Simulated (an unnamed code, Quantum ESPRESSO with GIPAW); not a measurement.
# AlPO4: which site gives which 31P line?

The values are calculated: DFT, PBEsol, plane-wave PAW (pslibrary 1.0.0 recipes), scalar-relativistic, GIPAW shieldings (Quantum ESPRESSO with GIPAW, a patched development version). Shieldings are without the macroscopic shape term, which is common to all sites.

```
CELL_PARAMETERS angstrom
0.00000 6.86574 6.86574
6.86574 0.00000 6.86574
6.86574 6.86574 0.00000
ATOMIC_POSITIONS crystal
P 0.50000 0.50000 0.50000
P 0.13524 0.59427 0.13524
P 0.59427 0.13524 0.13524
P 0.13524 0.13524 0.13524
P 0.13524 0.13524 0.59427
Al 0.36387 0.36387 0.90839
Al 0.90839 0.36387 0.36387
Al 0.36387 0.36387 0.36387
Al 0.36387 0.90839 0.36387
Al 0.00000 0.00000 0.00000
O 0.53373 0.24210 0.98207
O 0.43597 0.43597 0.69209
O 0.69209 0.43597 0.43597
O 0.43597 0.43597 0.43597
O 0.53373 0.24210 0.24210
O 0.43597 0.69209 0.43597
O 0.53373 0.98207 0.24210
O 0.24210 0.24210 0.53373
O 0.24210 0.53373 0.24210
O 0.98207 0.53373 0.24210
O 0.24210 0.53373 0.98207
O 0.24210 0.98207 0.24210
O 0.07176 0.78473 0.07176
O 0.98207 0.24210 0.24210
O 0.07176 0.07176 0.07176
O 0.78473 0.07176 0.07176
O 0.07176 0.07176 0.78473
O 0.24210 0.24210 0.98207
O 0.24210 0.98207 0.53373
O 0.98207 0.24210 0.53373
```

The cell is a computed entry of the Materials Project; it need not be the form that is stable at ambient conditions. The coordinates shown are those after relaxation (atoms relaxed).

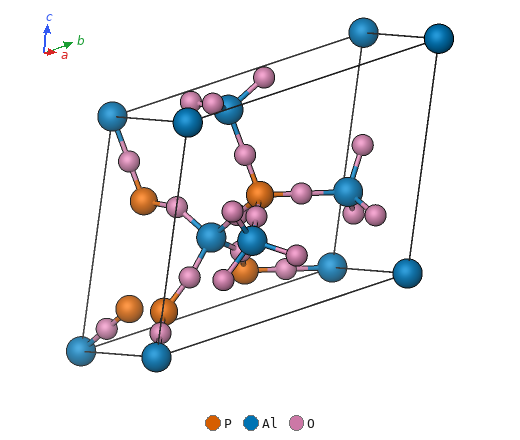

The structure (phosphorus orange, aluminium blue, oxygen pink). Bonds to atoms that aren't drawn are left out. Some periodic images of atoms are drawn too.

The P sites:

```tsv
site	atom no.	atoms in cell	site symmetry	surroundings	bonds (Å)
P(1)	1	1	-43m	PO4, Q4(4Al)	1.523
P(2)	2	4	3m	PO4, Q4(4Al)	1.51 to 1.53
```

The lines to be assigned:

```tsv
line	σ_iso (ppm)	relative area	span (ppm)	skew
A	332.3	1	0.0	-
B	317.1	4	14.7	1.00
```

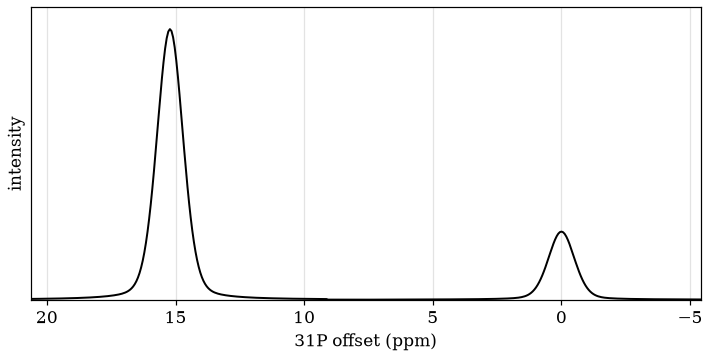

Simulated spectrum: 31P MAS at 8 kHz, 9.4 T (162.2 MHz), lines broadened by 1.2 ppm; the axis counts ppm from the isotropic position of the most shielded site, as −Δσ; rigid lattice, with dipolar and J couplings left out. Lines over 1.5 % of the strongest (ppm: area): 15.2: 1.00, 0.0: 0.25.

**Question.** Which site gives which line?

By the calculation: A is P(1) (PO4, Q4(4Al)); B is P(2) (PO4, Q4(4Al)). The areas settle A and B, whose multiplicities are unique.

Measured cost of this study's runs, whether or not they are used above (PBEsol, AlPO4, 30 atoms, k-mesh 2×2×2), on shared hosts:

| program | run | cutoff | hardware | runs | wall time |
| --- | --- | --- | --- | --- | --- |
| unnamed code | SCF and fields at the nuclei | 420 eV | 8 threads of Arm Neoverse N1 | 1 | 6 s |

Each time is that of one step. Some steps read the files of earlier runs, which need not all be listed here.

[Banner, clock, file and message-heading lines were taken out of the pw.x and gipaw.x logs.]

[Logs are printed without paths, hosts, clocks, repeated set-up lines and the standing remarks that a program may print on its own settings, such as how far it seeks lower states.]

[Hosts, paths, dates, database ids (printed as entryN), source tags and the programs' standing remarks are cut or masked in the printed files.]

[This study's Quantum ESPRESSO runs used a patched development version (8.0dev).]
